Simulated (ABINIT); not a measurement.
# NaHO (R3m): G0W0 in ABINIT against the exchange cutoff

Aim: move the exchange cutoff of a G0W0 run on NaHO (R3m) over a wide range.

Program: ABINIT 10.8.3. Level of theory: LDA and many-body steps on it, plane waves. Results are calculated unless marked as measured.

**1. Set-up**

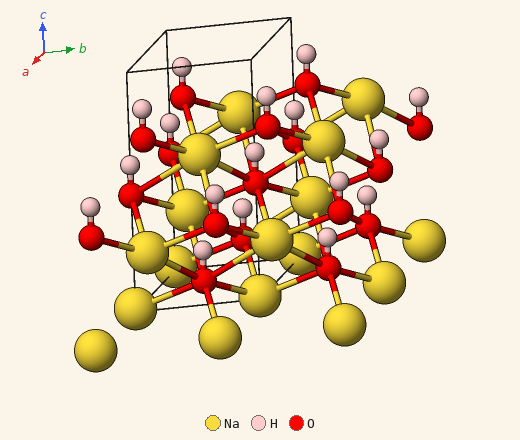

The starting structure, seen slightly off an axis (sodium yellow, hydrogen pink, oxygen red). 2×2×1 cells are drawn. This picture shows the conventional cell, with its axes. Bonds to atoms that aren't drawn are left out. Some periodic images of atoms are drawn too.

The cell and positions are those that the Materials Project relaxed with its own functionals (PBE, PBE+U or r2SCAN), kept fixed.

**2. Screening, 4×4×4 mesh, 21 bands, screening to 106.1 eV**

This step: ABINIT 10.8.3; RPA screening on LDA, plane waves, norm-conserving pseudopotentials.

The RPA dielectric matrix is built and inverted for each q.

The input, run.abi:

```
acell 3*1.0 Angstrom
rprim 
  1.905653384186 1.100229494321 2.540512334809
  -1.905653384186 1.100229494321 2.540512334809
  -0.000000000000 -2.200458988704 2.540512334782
ntypat 3
znucl 11 1 8
natom 3
typat 1 2 3
xred 
  0.014030000000 0.014030000000 0.014030000000
  0.613306000000 0.613306000000 0.613306000000
  0.485869000000 0.485869000000 0.485869000000
pp_dirpath "pseudos"
pseudos "Na.upf, H.upf, O.upf"
ecut 38
ngkpt 4 4 4
nshiftk 1
shiftk 0 0 0
kptopt 1
chksymbreak 0
istwfk *1
occopt 1
irdwfk 1
optdriver 3
nband 21
ecuteps 3.9
inclvkb 2
awtr 1
symchi 1
indata_prefix "in"
outdata_prefix "out"
tmpdata_prefix "tmp"
```

The run is started by

```
$ OMP_NUM_THREADS=1 mpirun -n 4 abinit run.abi > log
```

The log of the run:

```text
.Version 10.8.3 of ABINIT. v10.8.2 released Aug 2026.

 Symmetries : space group R3 m (#160); Bravais hR (rhombohedral)
[... echo of the input left out ...]
== DATASET  1 ==================================================================
-   mpi_nproc: 4, omp_nthreads: 1 (-1 if OMP is not activated)

--- !DatasetInfo
iteration_state: {dtset: 1, }
dimensions: {natom: 3, nkpt: 13, mband: 21, nsppol: 1, nspinor: 1, nspden: 1, mpw: 2428, }
cutoff_energies: {ecut:  38.0, pawecutdg:  -1.0, }
electrons: {nelect:   1.60000000E+01, charge:   0.00000000E+00, occopt:   1.00000000E+00, tsmear:   1.00000000E-02, }

 SCREENING: Calculation of the susceptibility and dielectric matrices

 Based on a program developped by R.W. Godby, V. Olevano, G. Onida, and L. Reining.
 Incorporated in ABINIT by V. Olevano, G.-M. Rignanese, and M. Torrent.
.Using double precision arithmetic ; gwpc =  8

[... cell and pseudopotentials left out ...]
--------------------------------------------------------------------------------

 ==== K-mesh for the wavefunctions ====
 Number of points in the irreducible wedge :    13
[... list of points left out ...]
 Together with  6 symmetry operations and time-reversal symmetry
 yields    64 points in the full Brillouin Zone.

 ==== Q-mesh for the screening function ====
 Number of points in the irreducible wedge :    13
[... list of points left out ...]
 Together with  6 symmetry operations and time-reversal symmetry
 yields    64 points in the full Brillouin Zone.

 setmesh: FFT mesh size selected  =    24x   24x   24
          total number of points  =        13824

 vcoul_init : cutoff-mode = AUXILIARY_FUNCTION
 q-points for optical limit:   1
     1)      0.000010    0.000020    0.000030

- screening: taking advantage of time-reversal symmetry
- Maximum band index for partially occupied states nbvw = 8
- Remaining bands to be divided among processors   nbcw = 13
- Number of bands treated by each node ~3

 Number of electrons calculated from density =   16.0000; Expected =   16.0000
 average of density, n =  0.074186
 r_s =    1.4764
 omega_plasma =   26.2735 [eV]

 calculating chi0 at frequencies [eV] :
  1    0.000000E+00    0.000000E+00
  2    0.000000E+00    2.627347E+01

--------------------------------------------------------------------------------
  q-point number  1        q = ( 0.000000, 0.000000, 0.000000) [r.l.u.]
--------------------------------------------------------------------------------
[... chi0 elements left out ...]
 For q-point:  0.000010 0.000020 0.000030
  dielectric constant =   2.3347
  dielectric constant without local fields =   2.5317

  Average fulfillment of the sum rule on Im[epsilon] for q-point    1 :     16.81  [%]
[... wings left out ...]
  q-point number  2        q = ( 0.250000, 0.000000, 0.000000) [r.l.u.]
--------------------------------------------------------------------------------
[... chi0 elements left out ...]
  Average fulfillment of the sum rule on Im[epsilon] for q-point    2 :     33.66  [%]

 [... 11 further q-points ...]
```

Run time: 11 s. Hardware: 4 MPI ranks of Arm Neoverse N1, shared host; peak memory 0.42 GiB; 44 s of CPU time.

Numbers from this step:

```
ε∞ with local fields, on this mesh, along the program's q direction : 2.335
the same without local fields                                       : 2.532
plasma frequency                                                    : 26.27 eV
plane waves in the screening matrix                                 : 77
```

Local fields lower ε∞ by 8 %. On a Γ-centred mesh this coarse the value itself is usually too large, while a short band sum pulls it down.

**3. 3.8 Ha**

This step: G0W0 on LDA, plane waves, norm-conserving pseudopotentials.

run.abi: that of step 2 with these lines changed.

```diff
@@ -24,8 +24,15 @@
 irdwfk 1
-optdriver 3
+optdriver 4
 nband 21
+gwcalctyp 0
+ecutsigx 3.8
+symsigma 1
+nkptgw 1
+kptgw 
+  0.0000000000 0.0000000000 0.0000000000
+bdgw 
+  7 11
 ecuteps 3.9
-inclvkb 2
-awtr 1
-symchi 1
+irdscr 1
+ppmodel 1
 indata_prefix "in"
```

The log of the run:

```text
.Version 10.8.3 of ABINIT. v10.8.2 released Aug 2026.

 Symmetries : space group R3 m (#160); Bravais hR (rhombohedral)
[... echo of the input left out ...]
== DATASET  1 ==================================================================
-   mpi_nproc: 4, omp_nthreads: 1 (-1 if OMP is not activated)

--- !DatasetInfo
iteration_state: {dtset: 1, }
dimensions: {natom: 3, nkpt: 13, mband: 21, nsppol: 1, nspinor: 1, nspden: 1, mpw: 2428, }
cutoff_energies: {ecut:  38.0, pawecutdg:  -1.0, }
electrons: {nelect:   1.60000000E+01, charge:   0.00000000E+00, occopt:   1.00000000E+00, tsmear:   1.00000000E-02, }

 SIGMA: Calculation of the GW corrections

 Based on a program developped by R.W. Godby, V. Olevano, G. Onida, and L. Reining.
 Incorporated in ABINIT by V. Olevano, G.-M. Rignanese, and M. Torrent.
.Using double precision arithmetic ; gwpc =  8

[... cell and pseudopotentials left out ...]
--------------------------------------------------------------------------------

 ==== K-mesh for the wavefunctions ====
 Number of points in the irreducible wedge :    13
[... list of points left out ...]
 Together with  6 symmetry operations and time-reversal symmetry
 yields    64 points in the full Brillouin Zone.

 ==== Q-mesh for screening function ====
 Number of points in the irreducible wedge :    13
[... list of points left out ...]
 Together with  6 symmetry operations and time-reversal symmetry
 yields    64 points in the full Brillouin Zone.

 vcoul_init : cutoff-mode = AUXILIARY_FUNCTION
 q-points for optical limit:   1
     1)      0.000010    0.000020    0.000030
 setmesh: FFT mesh size selected  =    24x   24x   24
          total number of points  =        13824

 Number of electrons calculated from density =   16.0000; Expected =   16.0000
 average of density, n =  0.074186
 r_s =    1.4764
 omega_plasma =   26.2735 [eV]

 === KS Band Gaps ===
  >>>> For spin  1
   Minimum direct gap =   3.0749 [eV], located at k-point      :   0.0000  0.0000  0.0000
   Fundamental gap    =   3.0749 [eV], Top of valence bands at :   0.0000  0.0000  0.0000
                                       Bottom of conduction at :   0.0000  0.0000  0.0000
 SIGMA fundamental parameters:
 PLASMON POLE MODEL  1
 number of plane-waves for SigmaX                   77
 number of plane-waves for SigmaC and W             77
 number of plane-waves for wavefunctions          2413
 number of bands                                    21
 number of independent spin polarizations            1
 number of spinorial components                      1
 number of k-points in IBZ                          13
 number of q-points in IBZ                          13
 number of symmetry operations                       6
 number of k-points in BZ                           64
 number of q-points in BZ                           64
 number of frequencies for dSigma/dE                 9
 frequency step for dSigma/dE [eV]                0.25
 number of omega for Sigma on real axis              0
 max omega for Sigma on real axis  [eV]           0.00
 zcut for avoiding poles [eV]                     0.10

 EPSILON^-1 parameters (SCR file):
 dimension of the eps^-1 matrix on file             77
 dimension of the eps^-1 matrix used                77
 number of plane-waves for wavefunctions          2413
 number of bands                                    21
 number of q-points in IBZ                          13
 number of frequencies                               2
 number of real frequencies                          1
 number of imag frequencies                          1

 matrix elements of self-energy operator (all in [eV])

 Perturbative Calculation

--- !SelfEnergy_ee
iteration_state: {dtset: 1, }
kpoint     : [   0.000,    0.000,    0.000, ]
spin       : 1
KS_gap     :    3.075
QP_gap     :    5.207
Delta_QP_KS:    2.132
data: !SigmaeeData |
     Band     E0 <VxcDFT>   SigX SigC(E0)      Z dSigC/dE  Sig(E)    E-E0       E
        7  -0.702 -18.927 -22.528   4.505   0.785  -0.274 -18.217   0.710   0.008
        8  -0.702 -18.927 -22.528   4.505   0.785  -0.274 -18.217   0.710   0.008
        9   2.373 -10.279  -4.574  -2.419   0.865  -0.156  -7.437   2.842   5.215
       10  12.151  -7.750  -2.235  -2.857   0.864  -0.157  -5.453   2.297  14.449
       11  12.151  -7.750  -2.235  -2.857   0.864  -0.157  -5.453   2.297  14.449

== END DATASET(S) ==============================================================
================================================================================

 -outvars: echo values of variables after computation  --------
           etotal      0.0000000000E+00
            nband          21
             nkpt          13
          spgroup         160
 [... the other variables as echoed above ...]

 Calculation completed.
```

Elapsed: 3.5 s, on 4 MPI ranks; peak memory 0.33 GiB.

This step gave:

- G0W0 gap on the points computed: 5.207 eV
- starting gap on the mesh: 3.075 eV
- k of the valence top: 0, 0, 0
- k of the conduction bottom: 0, 0, 0
- Z at the valence top: 0.785
- Z at the conduction bottom: 0.865
- least direct G0W0 gap on the computed points: 5.207 eV

**4. 7.6 Ha**

run.abi: that of step 3 with these lines changed.

```diff
@@ -27,3 +27,3 @@
 gwcalctyp 0
-ecutsigx 3.8
+ecutsigx 7.6
 symsigma 1
```

The log of the run:

```text
.Version 10.8.3 of ABINIT. v10.8.2 released Aug 2026.

 Symmetries : space group R3 m (#160); Bravais hR (rhombohedral)
[... echo of the input left out ...]
== DATASET  1 ==================================================================
-   mpi_nproc: 4, omp_nthreads: 1 (-1 if OMP is not activated)

--- !DatasetInfo
iteration_state: {dtset: 1, }
dimensions: {natom: 3, nkpt: 13, mband: 21, nsppol: 1, nspinor: 1, nspden: 1, mpw: 2428, }
cutoff_energies: {ecut:  38.0, pawecutdg:  -1.0, }
electrons: {nelect:   1.60000000E+01, charge:   0.00000000E+00, occopt:   1.00000000E+00, tsmear:   1.00000000E-02, }

 SIGMA: Calculation of the GW corrections

 Based on a program developped by R.W. Godby, V. Olevano, G. Onida, and L. Reining.
 Incorporated in ABINIT by V. Olevano, G.-M. Rignanese, and M. Torrent.
.Using double precision arithmetic ; gwpc =  8

[... cell and pseudopotentials left out ...]
--------------------------------------------------------------------------------

 ==== K-mesh for the wavefunctions ====
 Number of points in the irreducible wedge :    13
[... list of points left out ...]
 Together with  6 symmetry operations and time-reversal symmetry
 yields    64 points in the full Brillouin Zone.

 ==== Q-mesh for screening function ====
 Number of points in the irreducible wedge :    13
[... list of points left out ...]
 Together with  6 symmetry operations and time-reversal symmetry
 yields    64 points in the full Brillouin Zone.

 vcoul_init : cutoff-mode = AUXILIARY_FUNCTION
 q-points for optical limit:   1
     1)      0.000010    0.000020    0.000030
 setmesh: FFT mesh size selected  =    25x   25x   25
          total number of points  =        15625

 Number of electrons calculated from density =   16.0000; Expected =   16.0000
[...]
number of q-points in IBZ                          13
 number of symmetry operations                       6
 number of k-points in BZ                           64
 number of q-points in BZ                           64
 number of frequencies for dSigma/dE                 9
 frequency step for dSigma/dE [eV]                0.25
 number of omega for Sigma on real axis              0
 max omega for Sigma on real axis  [eV]           0.00
 zcut for avoiding poles [eV]                     0.10

 EPSILON^-1 parameters (SCR file):
 dimension of the eps^-1 matrix on file             77
 dimension of the eps^-1 matrix used                77
 number of plane-waves for wavefunctions          2413
 number of bands                                    21
 number of q-points in IBZ                          13
 number of frequencies                               2
 number of real frequencies                          1
 number of imag frequencies                          1

 matrix elements of self-energy operator (all in [eV])

 Perturbative Calculation

--- !SelfEnergy_ee
iteration_state: {dtset: 1, }
kpoint     : [   0.000,    0.000,    0.000, ]
spin       : 1
KS_gap     :    3.075
QP_gap     :    5.735
Delta_QP_KS:    2.660
data: !SigmaeeData |
     Band     E0 <VxcDFT>   SigX SigC(E0)      Z dSigC/dE  Sig(E)    E-E0       E
        7  -0.702 -18.927 -24.063   4.505   0.785  -0.274 -19.422  -0.495  -1.198
        8  -0.702 -18.927 -24.063   4.505   0.785  -0.274 -19.422  -0.495  -1.198
        9   2.373 -10.279  -5.357  -2.419   0.865  -0.156  -8.115   2.164   4.537
       10  12.151  -7.750  -2.305  -2.857   0.864  -0.157  -5.514   2.237  14.388
       11  12.151  -7.750  -2.305  -2.857   0.864  -0.157  -5.514   2.237  14.388

== END DATASET(S) ==============================================================
================================================================================

 -outvars: echo values of variables after computation  --------
           etotal      0.0000000000E+00
            nband          21
             nkpt          13
          spgroup         160
 [... the other variables as echoed above ...]

 Calculation completed.
```

Run time: 3.5 s. Hardware: 4 MPI ranks; peak memory 0.33 GiB.

Numbers from this step:

```yaml
g0w0_gap_on_the_points_computed: 5.735 eV
starting_gap_on_the_mesh: 3.075 eV
k_of_the_valence_top: 0, 0, 0
k_of_the_conduction_bottom: 0, 0, 0
z_at_the_valence_top: 0.785
z_at_the_conduction_bottom: 0.865
least_direct_g0w0_gap_on_the_computed_points: 5.735 eV
```

(Part 1 of 2 ends here.)

[Paths, hosts, dates, memory and timing lines, banners, echoed tables and standing remarks are left out of the program output.]

[Logs are printed without paths, hosts, clocks, repeated set-up lines and the standing remarks that a program may print on its own settings, such as how far it seeks lower states.]

[Runs of the session that timed out or met a known fault of the program may be left out.]

[Hosts, paths, dates, database ids (printed as entryN), source tags and the programs' standing remarks are cut or masked in the printed files.]

[G0W0 gaps are taken among the corrected bands and points alone; a level outside them can change the order at an edge.]

[Where the unnamed code stands beside ABINIT at settings called matched, ABINIT's density can come from a denser mesh and the files from another edition; pairs whose starting gaps differed by over 0.03 eV were left out, so agreement reads better than it is.]
